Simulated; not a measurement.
# Infrared lines of ZnCu₂SnS₄

ZnCu₂SnS₄ in the tetragonal space group I4̄; a = 5.374 Å and c = 10.754 Å. The modes were computed with PBEsol by linear response on a 4 × 4 × 4 mesh of wavevectors (a plane-wave cutoff of 420 eV and 8 × 8 × 8 k-points), at the computed lattice constants. Each line is drawn with a width of 10 cm⁻¹, chosen for the plot; the lines are those of transverse modes, and the longitudinal ones of polar modes lie higher.

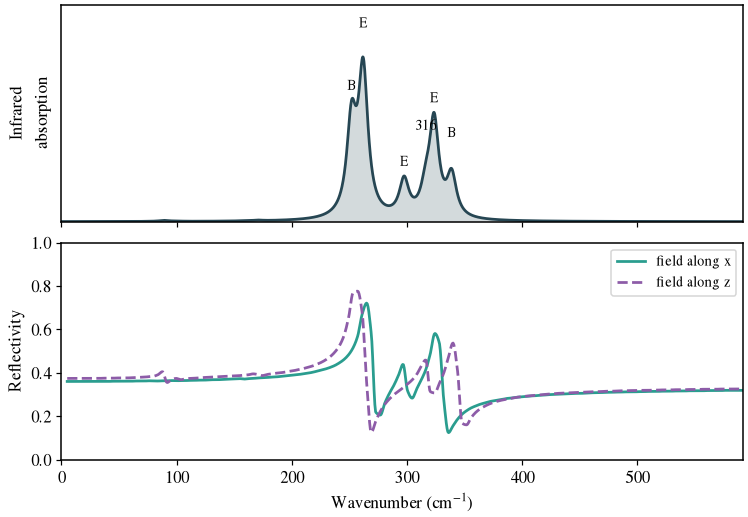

The primitive cell has eight atoms, so there are 21 optical modes at the zone centre; they fall on 15 frequencies. In the infrared spectrum the E mode at 262.0 cm⁻¹ is the strongest. The reflectivity treats each mode as an oscillator whose damping is assumed to be 2 % of its frequency.

| frequency (cm⁻¹) | modes | infrared (strongest = 100) |
| --- | --- | --- |
| 76.9 | 2 | 0 |
| 88.9 | 1 | 0.7 |
| 97.2 | 2 | 0 |
| 100.6 | 1 | 0.1 |
| 157.5 | 2 | 0.1 |
| 170.5 | 1 | 0.4 |
| 251.9 | 1 | 64 |
| 262.0 | 2 | 100 |
| 289.8 | 1 | 0 |
| 294.4 | 1 | 0 |
| 297.5 | 2 | 25 |
| 315.6 | 1 | 0 |
| 316.3 | 1 | 16 |
| 323.5 | 2 | 66 |
| 338.8 | 1 | 29 |

The run (DFPT phonons, PBEsol, ZnCu2SnS4, 8 atoms, k-mesh 8×8×8, cutoff 420 eV, q-mesh 4×4×4) took 2.7 min on 1 × NVIDIA GB200 (shared by up to 2 runs) with 16 threads of Arm Neoverse V2, shared host.
